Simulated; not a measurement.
# CaMn2Ge2: parallel and opposed starts

Wanted: the moments of CaMn2Ge2 and the energy of each order that was tried.

Main program and level: unnamed code; PBEsol; plane-wave spin-polarised DFT, collinear, PAW, self-consistent single point; PAW set soft_1.

## 1. Set-up

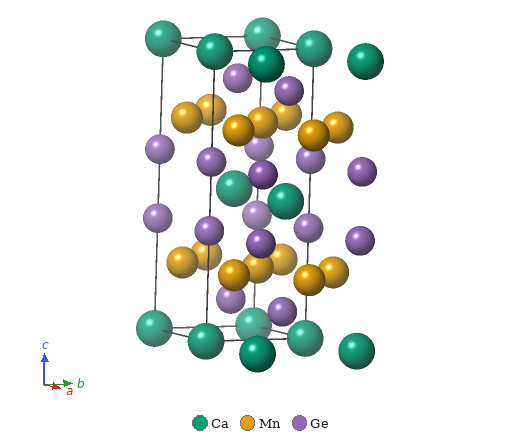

Start, viewed slightly off an axis; calcium teal, manganese orange, germanium purple. 2×1×1 cells are drawn. This picture shows the conventional cell, with its axes. Some periodic images of atoms are drawn too.

## 2. Order 1, typed as ferro ++

The density is converged from the given moments; the state reached depends on that start.

All moments start parallel, the simplest order.

Input file input.yaml:

```yaml
crystal:
  lattice:
    - [-2.085, 2.085, 5.44]
    - [2.085, -2.085, 5.44]
    - [2.085, 2.085, -5.44]
  atoms:
    - { symbol: Ca, position: [0.0, 0.0, 0.0] }
    - { symbol: Mn, position: [0.75, 0.25, 0.5], spin: 3.5 }
    - { symbol: Mn, position: [0.25, 0.75, 0.5], spin: 3.5 }
    - { symbol: Ge, position: [0.381, 0.381, 0.0] }
    - { symbol: Ge, position: [0.619, 0.619, 0.0] }
magnetization:
  spin_polarized: true
kpoints:
  mp_grid: { grid: [14, 14, 14] }
hamiltonian:
  xc: pbesol
  pseudopotentials: { kind: paw, paw: { folder: soft_1 }, xc_functional: pbe }
scf:
  occupations: { method: fermi_dirac, width: 0.1 }
  lower_state_search: "off"
checkpoint:
  write: ground.run
  compress: false
  write_wavefunctions: false
  write_every: 100000
```

Command:

```sh
dft run input.yaml --threads 4 --pin off --max-ram 8192MiB --backend cpu --events-out ev --progress --plain --runs-dir out
```

Numbers of over 12 decimals in the logs are rounded to 6 here.

The log of the run:

```text
basis.fft_grid_basis auto: the FFT boxes are laid along the combinations [[1, 0, 1], [0, 1, 1], [0, 0, 1]] of the cell's own vectors, 4.170, 4.170 and 6.188 Å long. The dense box has 30×30×45 points. Along the cell's own vectors, as sized, it would have 45×45×45, 2.25 times as many. Of the 16 symmetry operations that the crystal satisfies within crystal.symmetry.tolerance (time reversal apart; of a slab, those that k [...]
Engine: dft, aarch64-unknown-linux-gnu
Pseudopotentials: kind: paw
Pseudopotential: Ca, paw, valence charge 10, recommended cutoff 420 eV (normal), soft_1/Ca.paw
Pseudopotential: Mn, paw, valence charge 15, recommended cutoff 420 eV (normal), soft_1/Mn.paw
Pseudopotential: Ge, paw, valence charge 14, recommended cutoff 420 eV (normal), soft_1/Ge.paw
Functional definition: PBEsol
  exchange = pbesol_x
  correlation = pbesol_c
Crystal: 5 atoms, lattice volume = 94.596 Å³
Basis set: ecut = 420 eV, 1815 PW (Γ), FFT grids on a1+a3, a2+a3, a3
Bands: 45, of which v1, the nominal top of the filled ones, is band 34 counted from 1 (33 counted from 0)
Symmetry: 16 space group operations
Space group: I4/mmm (ITA 139), of the structure as read, at distance tolerance 4.6e-5 Å
Magnetic group: BNS 139.531 (UNI 1191), of the structure as read, at distance tolerance 4.6e-5 Å
k-points: 244 of 2744
Non-local potential: Ca, projectors of the file, l = 0: 3, l = 1: 2, l = 2: 2
Non-local potential: Mn, projectors of the file, l = 0: 3, l = 1: 2, l = 2: 3, l = 3: 1
Non-local potential: Ge, projectors of the file, l = 0: 2, l = 1: 2, l = 2: 3, l = 3: 1
PAW form: soft (Blöchl's): semilocal exchange-correlation on the pseudo side does not see the compensation charge
PAW frozen core: Ca, regenerated for the run's functional, and the local potential with it (the file was generated under x = pbe(κ = 0.804, μ = 0.219515), c = pbe(β = 0.066725))
PAW frozen core: Mn, regenerated for the run's functional, and the local potential with it (the file was generated under x = pbe(κ = 0.804, μ = 0.219515), c = pbe(β = 0.066725))
PAW frozen core: Ge, regenerated for the run's functional, and the local potential with it (the file was generated under x = pbe(κ = 0.804, μ = 0.219515), c = pbe(β = 0.066725))
PAW one-centre angular grid: Ca, 110 points (default); XC on 64 Gauss nodes
PAW one-centre angular grid: Mn, 590 points (default); XC on 64 Gauss nodes
PAW one-centre angular grid: Ge, 590 points (default); XC on 64 Gauss nodes
Initial density: superposition of atomic densities (chi_scale 0.1, normalization cell, long waves kept (reshape's long-wave potential 0.00 eV rms))
Starting moments: Σ|m| = 7 μB on 2 of 5 sites
Initial wavefunctions: pseudopotential atomic-orbital guess
Functional: x = pbesol(κ = 0.804, μ = 0.123457), c = pbesol(β = 0.046)
SCF iter   1: F=—  HF=-18040.915484 eV  |F-HF|=—  |Δ(HF+E_count)|=         —  Δρ=5.63e-2 (↑3.11e-2 ↓5.63e-2)  dr2=1.00e1  dr2_m=2.62e-1  M=5.483 μB ∫|m|=6.328 μB  β_m=0.30  ethr=3.10e-3  ⟨swp⟩=8.0  Hψ=91183  notcnv=0  defer=7
preconditioner: auto → Kerker (q_TF=auto, 2.582 Å⁻¹)  [metal: Δε(μ)=0.002 eV  Ē_g=15.258 eV  σ=0.100 eV  W_gap=0.00  n_scr=32 (ndim 8)  ℏωp=27.0 eV  f_vac=0.000  D(μ)=3.90/eV (n_scr^D=32)]
spin=Collinear: Kerker preconditioning applied to the charge; magnetization (m = ρ↑ − ρ↓) channel mixes plain (no charge-response kernel on spin).
SCF iter   2: F=—  HF=-18040.001325 eV  |F-HF|=—  |Δ(HF+E_count)|=   9.14e-1  Δρ=2.54e-2 (↑2.54e-2 ↓1.88e-2)  dr2=1.44e0  dr2_m=2.09e-1  M=5.753 μB ∫|m|=6.561 μB  β_m=0.30  ethr=3.10e-3  ⟨swp⟩=3.1  Hψ=43621  notcnv=0  defer=746
Mixer restart at iter 2: flushing history
spin-set hold released at iteration 2 (the charge has settled, or the pull on large starting moments outlasts its swing): the magnetisation degrees of freedom join the quasi-Newton model from the next iteration; the mixer history was flushed
SCF iter   3: F=—  HF=-18039.783684 eV  |F-HF|=—  |Δ(HF+E_count)|=   2.18e-1  Δρ=1.85e-2 (↑1.39e-2 ↓1.85e-2)  dr2=1.07e0  dr2_m=1.12e-1  M=5.651 μB ∫|m|=6.512 μB  β_m=0.54  ethr=2.11e-3  ⟨swp⟩=2.2  Hψ=28143  notcnv=0  defer=686
SCF iter   4: F=—  HF=-18039.620046 eV  |F-HF|=—  |Δ(HF+E_count)|=   1.64e-1  Δρ=1.68e-2 (↑1.68e-2 ↓7.01e-3)  dr2=3.24e-1  dr2_m=6.83e-2  M=5.526 μB ∫|m|=6.405 μB  β_m=0.67  ethr=1.58e-3  ⟨swp⟩=2.9  Hψ=30927  notcnv=0  defer=683
SCF iter   5: F=—  HF=-18039.556184 eV  |F-HF|=—  |Δ(HF+E_count)|=   6.39e-2  Δρ=5.81e-3 (↑5.81e-3 ↓1.48e-3)  dr2=2.99e-2  dr2_m=7.73e-3  M=5.327 μB ∫|m|=6.253 μB  β_m=0.84  ethr=4.77e-4  ⟨swp⟩=3.6  Hψ=46563  notcnv=0  defer=697
SCF iter   6: F=—  HF=-18039.559235 eV  |F-HF|=—  |Δ(HF+E_count)|=   3.05e-3  Δρ=3.49e-3 (↑3.49e-3 ↓1.06e-3)  dr2=1.29e-2  dr2_m=2.77e-3  M=5.249 μB ∫|m|=6.167 μB  β_m=0.77  ethr=4.40e-5  ⟨swp⟩=2.0  Hψ=31721  notcnv=0  defer=697
SCF iter   7: F=—  HF=-18039.555961 eV  |F-HF|=—  |Δ(HF+E_count)|=   3.27e-3  Δρ=1.72e-3 (↑4.58e-4 ↓1.72e-3)  dr2=3.04e-3  dr2_m=8.62e-4  M=5.200 μB ∫|m|=6.120 μB  β_m=0.88  ethr=1.89e-5  ⟨swp⟩=2.0  Hψ=33452  notcnv=0  defer=697
SCF iter   8: F=—  HF=-18039.556652 eV  |F-HF|=—  |Δ(HF+E_count)|=   6.91e-4  Δρ=7.78e-4 (↑2.85e-4 ↓7.78e-4)  dr2=9.64e-4  dr2_m=7.75e-5  M=5.148 μB ∫|m|=6.062 μB  β_m=0.90  ethr=4.48e-6  ⟨swp⟩=2.0  Hψ=33478  notcnv=0  defer=697
SCF iter   9: F=—  HF=-18039.556630 eV  |F-HF|=—  |Δ(HF+E_count)|=   2.12e-5  Δρ=6.77e-4 (↑6.77e-4 ↓2.85e-4)  dr2=9.49e-4  dr2_m=3.60e-5  M=5.125 μB ∫|m|=6.033 μB  β_m=0.95  ethr=1.42e-6  ⟨swp⟩=2.0  Hψ=33676  notcnv=0  defer=697
SCF iter  10: F=—  HF=-18039.556558 eV  |F-HF|=—  |Δ(HF+E_count)|=   7.21e-5  Δρ=2.22e-4 (↑2.22e-4 ↓5.13e-5)  dr2=6.71e-5  dr2_m=8.47e-6  M=5.117 μB ∫|m|=6.026 μB  β_m=0.93  ethr=1.40e-6  ⟨swp⟩=1.5  Hψ=21914  notcnv=0  defer=697
SCF iter  11: F=—  HF=-18039.556561 eV  |F-HF|=—  |Δ(HF+E_count)|=   2.77e-6  Δρ=9.26e-5 (↑9.26e-5 ↓2.05e-5)  dr2=1.27e-5  dr2_m=1.33e-6  M=5.113 μB ∫|m|=6.022 μB  β_m=0.95  ethr=9.87e-8  ⟨swp⟩=1.5  Hψ=22689  notcnv=0  defer=696
SCF iter  12: F=—  HF=-18039.556560 eV  |F-HF|=—  |Δ(HF+E_count)|=   7.05e-7  Δρ=2.97e-5 (↑2.97e-5 ↓1.77e-5)  dr2=2.63e-6  dr2_m=3.41e-8  M=5.111 μB ∫|m|=6.020 μB  β_m=0.92  ethr=1.87e-8  ⟨swp⟩=1.5  Hψ=22230  notcnv=0  defer=696
iter 13 met the thresholds in force, and the SCF goes on: an eigenvalue changes by 0.88 meV, over its tolerance of 0.50 meV (output.eigenvalues, Limitations)
SCF iter  13: F=-18039.556560 eV  HF=-18039.556560 eV  |F-HF|=4.73e-8  |Δ(HF+E_count)|=   2.65e-7  Δρ=4.91e-6 (↑4.91e-6 ↓2.06e-6)  dr2=5.52e-8  dr2_m=3.82e-9  M=5.111 μB ∫|m|=6.020 μB  β_m=0.96  ethr=1.47e-10  ⟨swp⟩=8.0  Hψ=79462  notcnv=0
SCF iter  14: F=-18039.556560 eV  HF=-18039.556560 eV  |F-HF|=6.77e-9  |Δ(HF+E_count)|=   4.10e-9  Δρ=1.58e-6 (↑1.42e-6 ↓1.58e-6)  dr2=8.32e-9  dr2_m=3.39e-11  M=5.111 μB ∫|m|=6.020 μB  ethr=8.11e-11  ⟨swp⟩=1.0  Hψ=55499  notcnv=0
SCF 1 converged in 14 iterations: F = -18039.556560 eV  dr2 = 8.32e-9
  greatest PAW one-centre occupation: 1.000 electrons in one spin orbital (limit 2), on the Mn atom at site 2 (counted from 0), in its partial waves of l = 0
SCF converged after 14 iterations
an eigenvalue changed by more than its tolerance at an iteration that met the thresholds in force, so the SCF went on 1 time: the last check found none over its tolerance
Magnetization: 5.1109 μB (36.5554 up, 31.4446 down)
Absolute magnetization: 6.0217 μB (∫|ρ↑−ρ↓|, with the PAW one-centre terms)
Spin contamination: 0.2945 ħ² per cell (⟨S²⟩ above its minimum at these occupations)
Per-site moments (μB) at R_I (Å): [(-0.044060, 1.328401), (2.622642, 1.041809), (2.622642, 1.041809), (-0.100747, 1.041809), (-0.100747, 1.041809)]
Free energy (F): -18039.556560 eV
Harris-Foulkes:  -18039.556560 eV  (|F-HF|=6.77e-9)
Internal energy: -18039.428690 eV  (E = F + TS)
E sigma→0 (E₀):  -18039.492625 eV
Entropy (-TS):   -0.127870 eV (-25.574 meV/atom)
Fermi energy:    10.821320 eV
--- Per-component energies (eV) ---
  E_band       = -918.363319
  E_kinetic    = 1072.003431
  E_local      = -10065.830520  (includes V_loc(G=0)·N_el)
  E_nonlocal   = 1453.016202
  E_hartree    = 4272.186069
  E_xc         = -483.656942
  E_vxc        = -564.145034  (∫ρ·V_xc dr)
  E_paw        = -7386.309518  (= ΣΔE_a)
  E_vpaw       = -1357.772625  (= ΣTr[D̂ρ^β])
  E_aug_tail   = 0.000216  (compensation charges beyond the density's cutoff)
  E_ewald      = -6903.131597
  E_core_change = 2.293971  (= ΣΔE_core)
  E_smearing   = -0.127870  (= −TS)
  E_closure    = 0.000000  (closes the sum)
  Σ components = -18039.556560   (vs F -18039.556560, Δ=0.00e0)
```

It took 52 s on 4 threads of Arm Neoverse V2, shared host; peak memory 1.4 GiB.

In the SCF lines HF is the Harris–Foulkes energy and dr2 the Hartree energy of the density residual, in eV; the loop may stop once dr2 is under the threshold and the program's other checks hold. Hψ counts applications of the Hamiltonian.

Site moment by atom:

| atom | site moment (μB) |
| --- | --- |
| Ca1 | -0.04 |
| Mn2 | 2.62 |
| Mn3 | 2.62 |
| Ge4 | -0.10 |
| Ge5 | -0.10 |

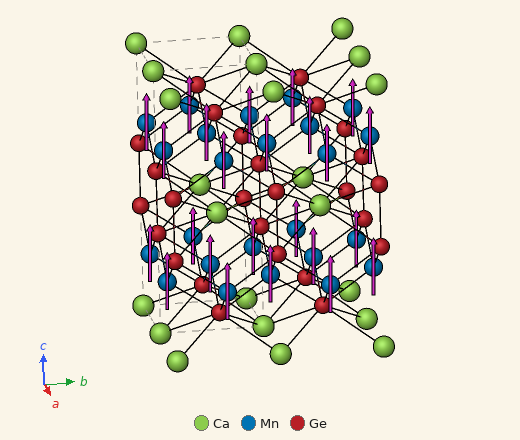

Site moment as arrows, the longest 2.62 μB. Up and down stand for the sign. Arrows give size and sign along the axis of quantisation, drawn up and down the page. 2×2×1 conventional cells are drawn. Some periodic images of atoms are drawn too.

The run ends ferromagnetic, with moments up to 2.62 μB.

## 3. Order 2, typed as antiferro +−

Now an order with opposed moments, at the same cutoff and smearing.

Changes to input.yaml since step 2:

```diff
@@ -8,3 +8,3 @@
     - { symbol: Mn, position: [0.75, 0.25, 0.5], spin: 3.5 }
-    - { symbol: Mn, position: [0.25, 0.75, 0.5], spin: 3.5 }
+    - { symbol: Mn, position: [0.25, 0.75, 0.5], spin: -3.5 }
     - { symbol: Ge, position: [0.381, 0.381, 0.0] }
```

The log of the run:

```text
[...]
Crystal: 5 atoms, lattice volume = 94.596 Å³
Basis set: ecut = 420 eV, 1815 PW (Γ), FFT grids on a1+a3, a2+a3, a3
Bands: 45, of which v1, the nominal top of the filled ones, is band 34 counted from 1 (33 counted from 0)
Symmetry: 8 space group operations
[...]
k-points: 244 of 2744 (time reversal used)
[...]
Starting moments: Σ|m| = 7 μB on 2 of 5 sites
Starting magnetic order: antiferromagnet; an inversion exchanges its spin sublattices: spin-degenerate at every k-point
[...]
SCF iter   1: F=—  HF=-18041.063882 eV  |F-HF|=—  |Δ(HF+E_count)|=         —  Δρ=4.22e-2 (↑4.22e-2 ↓4.22e-2)  dr2=8.86e0  dr2_m=1.72e-1  M=-0.000 μB ∫|m|=6.434 μB  β_m=0.30  ethr=3.10e-3  ⟨swp⟩=7.4  Hψ=91423  notcnv=0  defer=155
[...]
SCF iter  14: F=-18039.801780 eV  HF=-18039.801780 eV  |F-HF|=3.87e-9  |Δ(HF+E_count)|=   2.05e-9  Δρ=9.88e-7 (↑9.88e-7 ↓9.41e-7)  dr2=5.11e-9  dr2_m=1.93e-11  M=0.000 μB ∫|m|=6.969 μB  ethr=1.07e-10  ⟨swp⟩=1.0  Hψ=46169  notcnv=0
SCF 1 converged in 14 iterations: F = -18039.801780 eV  dr2 = 5.11e-9
[...]
SCF converged after 14 iterations
[...]
Magnetization: 0.0000 μB (34.0000 up, 34.0000 down)
Absolute magnetization: 6.9758 μB (∫|ρ↑−ρ↓|, with the PAW one-centre terms)
[...]
Per-site moments (μB) at R_I (Å): [(8.809646703091155e-9, 1.328401), (3.072046, 1.041809), (-3.072042, 1.041809), (-2.8946810430997135e-7, 1.041809), (-2.894681043275883e-7, 1.041809)]
Free energy (F): -18039.801780 eV
[...]
Internal energy: -18039.709326 eV  (E = F + TS)
E sigma→0 (E₀):  -18039.755553 eV
Entropy (-TS):   -0.092454 eV (-18.491 meV/atom)
Fermi energy:    10.931205 eV
[...]
```

The job ended after 82 s (4 threads; peak memory 1.5 GiB; 5.4 min of CPU time).

Site moment by atom:

| atom | site moment (μB) |
| --- | --- |
| Ca1 | 0.00 |
| Mn2 | 3.07 |
| Mn3 | -3.07 |
| Ge4 | 0.00 |
| Ge5 | 0.00 |

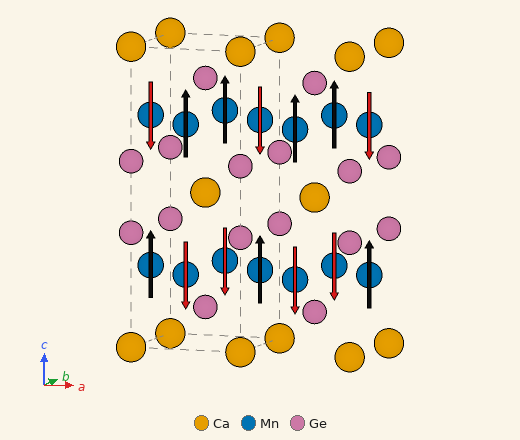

Site moment as arrows, the longest 3.07 μB. Up and down stand for the sign. Arrows give size and sign along the axis of quantisation, drawn up and down the page. The two directions have two colours. 2×1×1 conventional cells are drawn. Some periodic images of atoms are drawn too.

The run ends antiferromagnetic, with moments up to 3.07 μB, 49.0 meV an atom below the first run in free energy.

## 4. Run 3 (antiferro q=(0,0,1/2) +−−+)

Wavevectors q are in fractions of the reciprocal vectors of the first cell as typed.

This order needs a doubled cell of 10 atoms.

input.yaml, the sections that differ from step 3:

```yaml
crystal:
  lattice:
    - [-2.085, 2.085, 5.44]
    - [2.085, -2.085, 5.44]
    - [4.17, 4.17, -10.88]
  atoms:
    - { symbol: Ca, position: [0.0, 0.0, 0.0] }
    - { symbol: Ca, position: [0.0, 0.0, 0.5] }
    - { symbol: Mn, position: [0.75, 0.25, 0.25], spin: 3.5 }
    - { symbol: Mn, position: [0.75, 0.25, 0.75], spin: -3.5 }
    - { symbol: Mn, position: [0.25, 0.75, 0.25], spin: -3.5 }
    - { symbol: Mn, position: [0.25, 0.75, 0.75], spin: 3.5 }
    - { symbol: Ge, position: [0.381, 0.381, 0.0] }
    - { symbol: Ge, position: [0.381, 0.381, 0.5] }
    - { symbol: Ge, position: [0.619, 0.619, 0.0] }
    - { symbol: Ge, position: [0.619, 0.619, 0.5] }
kpoints:
  mp_grid: { grid: [14, 14, 7] }
# magnetization, hamiltonian, scf, checkpoint: as in step 3
```

The log of the run:

```text
[...]
Crystal: 10 atoms, lattice volume = 189.191 Å³
Basis set: ecut = 420 eV, 3673 PW (Γ), FFT grids on a1+a2+a3, a2, −a1+a2
Bands: 90, of which v1, the nominal top of the filled ones, is band 68 counted from 1 (67 counted from 0)
Symmetry: 8 space group operations
[...]
k-points: 228 of 1372
[...]
Starting moments: Σ|m| = 14 μB on 4 of 10 sites
[...]
Free energy (F): -36078.899416 eV
[...]
Internal energy: -36078.617849 eV  (E = F + TS)
E sigma→0 (E₀):  -36078.758632 eV
Entropy (-TS):   -0.281567 eV (-28.157 meV/atom)
Fermi energy:    10.888817 eV
[...]
[key lines of the parts left out:]
SCF converged after 12 iterations
Magnetization: 0.0000 μB (68.0000 up, 68.0000 down)
```

Elapsed: 84 s, on 4 threads; peak memory 3.8 GiB; 5.4 min of CPU time.

Site moment by atom:

| atom | site moment (μB) |
| --- | --- |
| Ca1 | 0.00 |
| Ca2 | 0.00 |
| Mn3 | 3.05 |
| Mn4 | -3.05 |
| Mn5 | -3.05 |
| Mn6 | 3.05 |
| Ge7 | 0.00 |
| Ge8 | 0.00 |
| Ge9 | 0.00 |
| Ge10 | 0.00 |

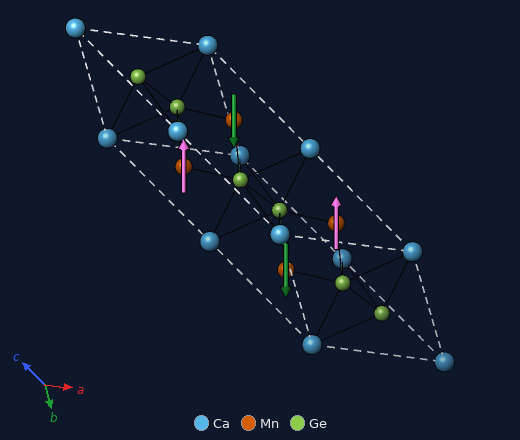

Site moment as arrows, the longest 3.05 μB. Up and down stand for the sign. Arrows give size and sign along the axis of quantisation, drawn up and down the page. The two directions have two colours. Bonds to atoms that aren't drawn are left out. Some periodic images of atoms are drawn too.

The run ends antiferromagnetic, with moments up to 3.05 μB, 21.4 meV an atom above the first run in free energy.

(Continued in part 2 of 2.)

[Logs and program files are shortened in this print: banners, set-up blocks, solver, clock and traceback lines can be left out without a mark of their own.]

[Logs are printed without paths, hosts, clocks, repeated set-up lines and the standing remarks that a program may print on its own settings, such as how far it seeks lower states.]

[Hosts, paths, dates, database ids (printed as entryN), source tags and the programs' standing remarks are cut or masked in the printed files.]

[Where a cell is said to come from a database of computed structures, the database is the Materials Project.]
